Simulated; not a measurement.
# Molecular dynamics, with input and output: CH7SSi2 (part 1 of 2)

System: CH7SSi2, multiplicity 2, SMILES C[SiH2]S[SiH2].
Method: ROKS revPBE-d3bjatm/def2-SVP.

The geometry comes from this level: PBE0-D4/def2-TZVP. Figures and captions count atoms from 1; the log counts them from 0 in places.

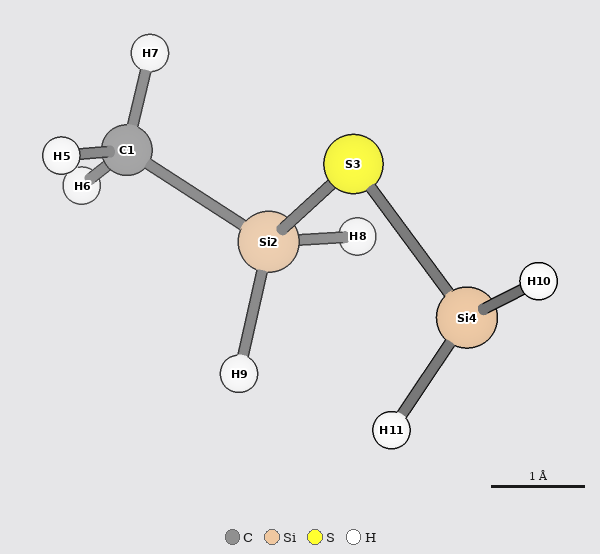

The structure as given in the input (ball-and-stick view, seen at a tilt; atoms are numbered from 1 in the order of the input). Bond lengths as drawn: C–H 1.09 Å, C–Si 1.86 Å, H–Si 1.49 Å and S–Si 2.13 to 2.15 Å.

The input
```yaml
crystal:
  periodic: [false, false, false]
  atoms:
    - {symbol: C, position_ang: [-0.815545, 1.899069, 0.492536]}
    - {symbol: Si, position_ang: [-0.561366, 0.232778, -0.299283]}
    - {symbol: S, position_ang: [1.541790, -0.208794, -0.237165]}
    - {symbol: Si, position_ang: [1.406298, -2.306184, -0.555383]}
    - {symbol: H, position_ang: [-0.489393, 1.886204, 1.534292]}
    - {symbol: H, position_ang: [-1.873534, 2.171986, 0.463747]}
    - {symbol: H, position_ang: [-0.249475, 2.668226, -0.037156]}
    - {symbol: H, position_ang: [-1.024520, 0.236660, -1.711135]}
    - {symbol: H, position_ang: [-1.292304, -0.838225, 0.430084]}
    - {symbol: H, position_ang: [2.800580, -2.825879, -0.584766]}
    - {symbol: H, position_ang: [0.622871, -2.972743, 0.524731]}
basis:
  gaussian: {orbitals: def2-SVP}
magnetization: {spin_polarized: false, initial_magnetization: 1}
hamiltonian: {xc: {name: revPBE}, dispersion: d3bjatm}
md: {timestep: 2 fs, n_steps: 50, ensemble: nvt_langevin, temperature: 500, initial_velocities: maxwell_boltzmann, friction: 0.01, seed: 192}
```

Launch command:
```bash
dft run in.yaml --threads 2 --pin off --events-out ev --progress --plain --max-ram 32768MiB --backend cpu
```

What the program printed
```
Functional definition: revPBE
  name "revPBE"
  cite "Zhang & Yang, Phys. Rev. Lett. 80, 890 (1998) doi:10.1103/PhysRevLett.80.890"
  cite "Perdew, Burke & Ernzerhof, Phys. Rev. Lett. 77, 3865 (1996) doi:10.1103/PhysRevLett.77.3865"
  parameter kappa = 1.245
  parameter beta = 0.06672455060314922
  exchange = pbe_x(kappa = kappa, mu = beta*pi^2/3)
  correlation = pbe_c(beta = beta)
1161 factors; their error is unknown
mean field evaluation 1: about -27720.7339 eV, gradient 5.0e1 eV
mean field evaluation 2: about -27712.9040 eV, gradient 6.8e1 eV
mean field evaluation 4: about -27727.1645 eV, gradient 3.4e0 eV
mean field evaluation 8: about -27727.2086 eV, gradient 1.3e-1 eV
mean field evaluation 16: about -27727.1203 eV, gradient 1.8e-4 eV
mean field -27727.12030875 eV, -1018.9528772293 hartree, gradient 6.7e-6 eV, S^2 0.750000; 0 other end points of the search recorded, 0 dependent functions left out
the calculation of the forces begins
reference -27727.12035787 eV, -1018.9528790347 hartree; 29, 28 occupied and 74, 75 virtual orbitals, 1161 factors
md step     0: t =     0.00 fs  T =   454.5 K  F+E_penalty+E_count = -27727.81575056 eV  E_kin = 0.646300 eV  (34 SCF iters)
these checks for a lower state are left out or cut short: starts, cluster_reference, orbital_swaps, neighbouring_geometries, increment
1161 factors; their error is unknown
mean field -27726.87286483 eV, -1018.9437838330 hartree, gradient 1.4e-5 eV, S^2 0.750000; 0 other end points of the search recorded, 0 dependent functions left out
the calculation of the forces begins
reference -27726.87291395 eV, -1018.9437856380 hartree; 29, 28 occupied and 74, 75 virtual orbitals, 1161 factors
md step     1: t =     2.00 fs  T =   312.8 K  F+E_penalty+E_count = -27727.56546669 eV  E_kin = 0.444789 eV  (29 SCF iters, 5 dispersion substeps)
[... from here on the SCF iterations and repeated set-up lines of each step are left out, up to the last step ...]
md step     2: t =     4.00 fs  T =   256.8 K  F+E_penalty+E_count = -27727.48612408 eV  E_kin = 0.365165 eV  (29 SCF iters, 5 dispersion substeps)
md step     3: t =     6.00 fs  T =   329.9 K  F+E_penalty+E_count = -27727.57252888 eV  E_kin = 0.469094 eV  (30 SCF iters, 5 dispersion substeps)
md step     4: t =     8.00 fs  T =   302.3 K  F+E_penalty+E_count = -27727.44775590 eV  E_kin = 0.429800 eV  (30 SCF iters, 5 dispersion substeps)
md step     5: t =    10.00 fs  T =   351.8 K  F+E_penalty+E_count = -27727.59404966 eV  E_kin = 0.500181 eV  (30 SCF iters, 5 dispersion substeps)
md step     6: t =    12.00 fs  T =   248.6 K  F+E_penalty+E_count = -27727.36941346 eV  E_kin = 0.353542 eV  (30 SCF iters, 5 dispersion substeps)
md step     7: t =    14.00 fs  T =   283.3 K  F+E_penalty+E_count = -27727.45138011 eV  E_kin = 0.402757 eV  (31 SCF iters, 5 dispersion substeps)
md step     8: t =    16.00 fs  T =   323.9 K  F+E_penalty+E_count = -27727.52942807 eV  E_kin = 0.460570 eV  (30 SCF iters, 5 dispersion substeps)
md step     9: t =    18.00 fs  T =   255.5 K  F+E_penalty+E_count = -27727.46888832 eV  E_kin = 0.363343 eV  (30 SCF iters, 5 dispersion substeps)
md step    10: t =    20.00 fs  T =   273.2 K  F+E_penalty+E_count = -27727.54234840 eV  E_kin = 0.388447 eV  (31 SCF iters, 5 dispersion substeps)
md step    11: t =    22.00 fs  T =   298.0 K  F+E_penalty+E_count = -27727.50295326 eV  E_kin = 0.423740 eV  (30 SCF iters, 5 dispersion substeps)
md step    12: t =    24.00 fs  T =   303.9 K  F+E_penalty+E_count = -27727.46439819 eV  E_kin = 0.432122 eV  (29 SCF iters, 5 dispersion substeps)
md step    13: t =    26.00 fs  T =   248.1 K  F+E_penalty+E_count = -27727.38865107 eV  E_kin = 0.352693 eV  (30 SCF iters, 5 dispersion substeps)
md step    14: t =    28.00 fs  T =   299.6 K  F+E_penalty+E_count = -27727.37695096 eV  E_kin = 0.425970 eV  (30 SCF iters, 5 dispersion substeps)
md step    15: t =    30.00 fs  T =   356.3 K  F+E_penalty+E_count = -27727.35709862 eV  E_kin = 0.506642 eV  (29 SCF iters, 5 dispersion substeps)
md step    16: t =    32.00 fs  T =   301.1 K  F+E_penalty+E_count = -27727.32679113 eV  E_kin = 0.428131 eV  (29 SCF iters, 5 dispersion substeps)
md step    17: t =    34.00 fs  T =   289.4 K  F+E_penalty+E_count = -27727.37145617 eV  E_kin = 0.411525 eV  (30 SCF iters, 5 dispersion substeps)
md step    18: t =    36.00 fs  T =   293.3 K  F+E_penalty+E_count = -27727.42138199 eV  E_kin = 0.417042 eV  (30 SCF iters, 5 dispersion substeps)
md step    19: t =    38.00 fs  T =   303.9 K  F+E_penalty+E_count = -27727.45300368 eV  E_kin = 0.432062 eV  (30 SCF iters, 5 dispersion substeps)
md step    20: t =    40.00 fs  T =   369.0 K  F+E_penalty+E_count = -27727.49004619 eV  E_kin = 0.524606 eV  (30 SCF iters, 5 dispersion substeps)
md step    21: t =    42.00 fs  T =   328.8 K  F+E_penalty+E_count = -27727.47764662 eV  E_kin = 0.467485 eV  (30 SCF iters, 5 dispersion substeps)
md step    22: t =    44.00 fs  T =   349.9 K  F+E_penalty+E_count = -27727.46678459 eV  E_kin = 0.497481 eV  (35 SCF iters, 5 dispersion substeps)
md step    23: t =    46.00 fs  T =   322.8 K  F+E_penalty+E_count = -27727.39650906 eV  E_kin = 0.458914 eV  (30 SCF iters, 5 dispersion substeps)
md step    24: t =    48.00 fs  T =   231.1 K  F+E_penalty+E_count = -27727.26690152 eV  E_kin = 0.328528 eV  (30 SCF iters, 5 dispersion substeps)
md step    25: t =    50.00 fs  T =   232.2 K  F+E_penalty+E_count = -27727.30126562 eV  E_kin = 0.330170 eV  (29 SCF iters, 5 dispersion substeps)
md step    26: t =    52.00 fs  T =   259.9 K  F+E_penalty+E_count = -27727.27892342 eV  E_kin = 0.369485 eV  (29 SCF iters, 5 dispersion substeps)
md step    27: t =    54.00 fs  T =   326.1 K  F+E_penalty+E_count = -27727.30961126 eV  E_kin = 0.463642 eV  (29 SCF iters, 5 dispersion substeps)
md step    28: t =    56.00 fs  T =   413.1 K  F+E_penalty+E_count = -27727.37138533 eV  E_kin = 0.587305 eV  (30 SCF iters, 5 dispersion substeps)
md step    29: t =    58.00 fs  T =   366.8 K  F+E_penalty+E_count = -27727.29660281 eV  E_kin = 0.521562 eV  (30 SCF iters, 5 dispersion substeps)
md step    30: t =    60.00 fs  T =   458.2 K  F+E_penalty+E_count = -27727.45335608 eV  E_kin = 0.651509 eV  (30 SCF iters, 5 dispersion substeps)
md step    31: t =    62.00 fs  T =   398.5 K  F+E_penalty+E_count = -27727.44075130 eV  E_kin = 0.566581 eV  (31 SCF iters, 5 dispersion substeps)
md step    32: t =    64.00 fs  T =   302.6 K  F+E_penalty+E_count = -27727.29351324 eV  E_kin = 0.430189 eV  (30 SCF iters, 5 dispersion substeps)
md step    33: t =    66.00 fs  T =   371.8 K  F+E_penalty+E_count = -27727.45327074 eV  E_kin = 0.528584 eV  (30 SCF iters, 5 dispersion substeps)
md step    34: t =    68.00 fs  T =   402.6 K  F+E_penalty+E_count = -27727.46301405 eV  E_kin = 0.572403 eV  (29 SCF iters, 5 dispersion substeps)
md step    35: t =    70.00 fs  T =   445.9 K  F+E_penalty+E_count = -27727.56296777 eV  E_kin = 0.634044 eV  (30 SCF iters, 5 dispersion substeps)
md step    36: t =    72.00 fs  T =   466.0 K  F+E_penalty+E_count = -27727.58872098 eV  E_kin = 0.662553 eV  (30 SCF iters, 5 dispersion substeps)
md step    37: t =    74.00 fs  T =   474.9 K  F+E_penalty+E_count = -27727.57410785 eV  E_kin = 0.675232 eV  (30 SCF iters, 5 dispersion substeps)
md step    38: t =    76.00 fs  T =   422.6 K  F+E_penalty+E_count = -27727.63108366 eV  E_kin = 0.600891 eV  (29 SCF iters, 5 dispersion substeps)
md step    39: t =    78.00 fs  T =   302.0 K  F+E_penalty+E_count = -27727.47011560 eV  E_kin = 0.429465 eV  (30 SCF iters, 5 dispersion substeps)
md step    40: t =    80.00 fs  T =   347.6 K  F+E_penalty+E_count = -27727.48893194 eV  E_kin = 0.494214 eV  (31 SCF iters, 5 dispersion substeps)
md step    41: t =    82.00 fs  T =   413.1 K  F+E_penalty+E_count = -27727.57976884 eV  E_kin = 0.587432 eV  (31 SCF iters, 5 dispersion substeps)
md step    42: t =    84.00 fs  T =   324.9 K  F+E_penalty+E_count = -27727.43248332 eV  E_kin = 0.461922 eV  (31 SCF iters, 5 dispersion substeps)
md step    43: t =    86.00 fs  T =   367.1 K  F+E_penalty+E_count = -27727.51848539 eV  E_kin = 0.521950 eV  (30 SCF iters, 5 dispersion substeps)
md step    44: t =    88.00 fs  T =   317.0 K  F+E_penalty+E_count = -27727.50177533 eV  E_kin = 0.450799 eV  (30 SCF iters, 5 dispersion substeps)
md step    45: t =    90.00 fs  T =   355.9 K  F+E_penalty+E_count = -27727.53485444 eV  E_kin = 0.506047 eV  (30 SCF iters, 5 dispersion substeps)
md step    46: t =    92.00 fs  T =   429.9 K  F+E_penalty+E_count = -27727.64701530 eV  E_kin = 0.611211 eV  (35 SCF iters, 5 dispersion substeps)
md step    47: t =    94.00 fs  T =   399.8 K  F+E_penalty+E_count = -27727.61960570 eV  E_kin = 0.568498 eV  (30 SCF iters, 5 dispersion substeps)
md step    48: t =    96.00 fs  T =   419.0 K  F+E_penalty+E_count = -27727.60385500 eV  E_kin = 0.595762 eV  (30 SCF iters, 5 dispersion substeps)
md step    49: t =    98.00 fs  T =   418.4 K  F+E_penalty+E_count = -27727.60344846 eV  E_kin = 0.594898 eV  (30 SCF iters, 5 dispersion substeps)
these checks for a lower state are left out or cut short: starts, cluster_reference, orbital_swaps, neighbouring_geometries, increment
1161 factors; their error is unknown
mean field evaluation 416: about -27726.8525 eV, gradient 2.9e0 eV
mean field -27726.78826268 eV, -1018.9406747613 hartree, gradient 2.3e-5 eV, S^2 0.750000; 0 other end points of the search recorded, 0 dependent functions left out
the calculation of the forces begins
reference -27726.78831320 eV, -1018.9406766180 hartree; 29, 28 occupied and 74, 75 virtual orbitals, 1161 factors
1161 factors; their error is unknown
mean field -27726.78826268 eV, -1018.9406747613 hartree, gradient 2.3e-5 eV, S^2 0.750000; 1 other end points of the search recorded, 0 dependent functions left out
the calculation of the forces begins
reference -27726.78831320 eV, -1018.9406766180 hartree; 29, 28 occupied and 74, 75 virtual orbitals, 1161 factors
md step    50: t =   100.00 fs  T =   323.4 K  F+E_penalty+E_count = -27727.46223468 eV  E_kin = 0.459804 eV  (35 SCF iters, 5 dispersion substeps)
```

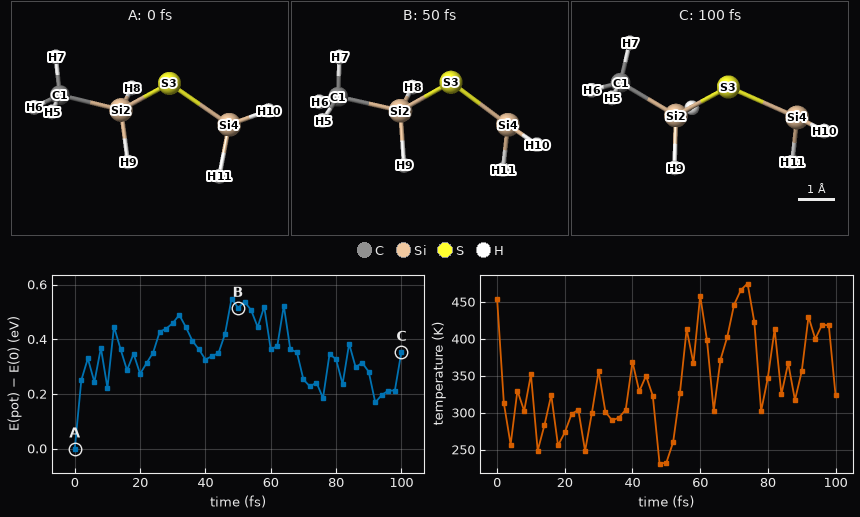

Frames of the molecular dynamics (ball-and-stick, seen at a tilt) above the curves, on which the letters mark them. The trajectory kept here has 51 frames over 100 fs. The temperature starts at 455 K, ranges from 231 to 475 K and averages 375 K over the second half. The potential energy ends 0.354 eV above its first value. After an unweighted best fit of the last frame on the first, the root-mean-square displacement is 0.52 Å, and H11 has moved furthest (1.21 Å).

The run behind this (11 atoms in its input) took 2.3 min of wall time on 2 threads of AMD EPYC 7R13. The host was shared with other jobs. The program was a development build.
